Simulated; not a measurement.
## Run report: Sn₃Cl₈, single-point calculation

Sn₃Cl₈, computed with RKS r2SCANh/def2-SVP.

The geometry comes from this level: r2SCAN-D4/def2-SVP.

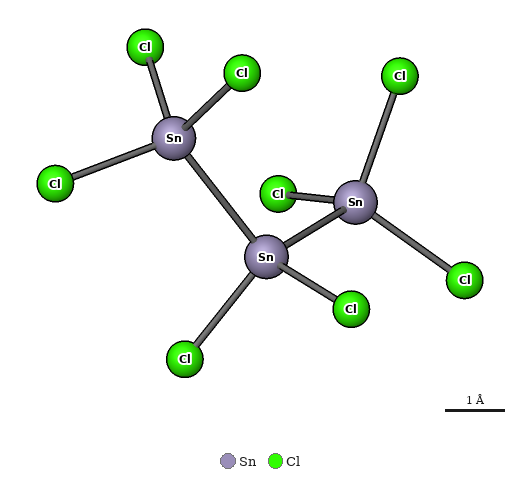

Fig. 1: The structure as given in the input (ball-and-stick view, seen at a tilt). Sticks mark near contacts. Bond lengths as drawn: Cl–Sn 2.34 to 2.35 Å and Sn–Sn 2.82 to 2.83 Å.

### The input
```yaml
crystal:
  periodic: [false, false, false]
  atoms:
    - {symbol: Sn, position_ang: [1.065077, -0.124447, 2.139313]}
    - {symbol: Cl, position_ang: [0.718478, 2.193385, 2.247392]}
    - {symbol: Cl, position_ang: [0.426418, -1.053712, 4.189373]}
    - {symbol: Cl, position_ang: [3.356325, -0.499788, 1.846654]}
    - {symbol: Sn, position_ang: [-0.428043, -1.072235, -0.065604]}
    - {symbol: Cl, position_ang: [-2.535958, -1.782425, 0.678471]}
    - {symbol: Cl, position_ang: [0.646858, -2.948081, -0.975240]}
    - {symbol: Sn, position_ang: [-0.765725, 0.870862, -2.087696]}
    - {symbol: Cl, position_ang: [-2.477519, 2.367490, -1.532396]}
    - {symbol: Cl, position_ang: [-1.241667, -0.032323, -4.193326]}
    - {symbol: Cl, position_ang: [1.235754, 2.081265, -2.246951]}
basis:
  gaussian: {orbitals: def2-SVP}
hamiltonian: {xc: {name: r2SCANh}}
scf: {omitted_lower_state_checks: [starts]}
```

Hardware: 4 threads of Arm Neoverse V2, 23 GiB of memory available, shared host.

Run as:
```bash
dft run in.yaml --threads 4 --pin off --events-out ev --progress --plain --max-ram 6963MiB
```

### Log
```
Functional definition: r2SCANh
  name "r2SCANh"
  cite "Bursch, Neugebauer, Ehlert & Grimme, J. Chem. Phys. 156, 134105 (2022) doi:10.1063/5.0086040"
  cite "Furness, Kaplan, Ning, Perdew & Sun, J. Phys. Chem. Lett. 11, 8208 (2020) doi:10.1021/acs.jpclett.0c02405"
  cite "Furness, Kaplan, Ning, Perdew & Sun, J. Phys. Chem. Lett. 11, 9248 (2020) doi:10.1021/acs.jpclett.0c03077"
  parent r2scan
  parameter a = 0.1
  parameter k0 = 0.174
  parameter k1 = 0.065
  parameter a1 = 4.9479
  exchange = (1 - a)*r2scan_x(k0 = k0, k1 = k1, a1 = a1) + a*exact_x
  correlation = r2scan_c
these checks for a lower state are left out or cut short: starts
2290 factors; integrals over basis functions are off by at most 3.2e-4 eV
mean field evaluation 1: about -117651.4081 eV, gradient 3.3e1 eV
mean field evaluation 2: about -117642.8376 eV, gradient 6.4e1 eV
mean field evaluation 4: about -117654.6217 eV, gradient 1.6e0 eV
mean field evaluation 8: about -117654.6849 eV, gradient 1.3e-1 eV
mean field evaluation 16: about -117654.6850 eV, gradient 8.5e-5 eV
mean field -117654.68496740 eV, -4323.7299233423 hartree, gradient 8.5e-5 eV, S^2 0.000000; 0 other end points of the search recorded, 0 dependent functions left out
reference -117654.68498030 eV, -4323.7299238161 hartree; 101, 101 occupied and 121, 121 virtual orbitals, 2290 factors
Total energy: -117654.68498030 eV, -4323.7299238161 hartree
Checks for a lower state left out: starts
```

### Summary

- outcome: converged
- total energy: −117654.6850 eV
- SCF solution under orbital rotations: stable
- wall time: 18 s (CPU time 68 s)
- peak memory: 1.2 GiB
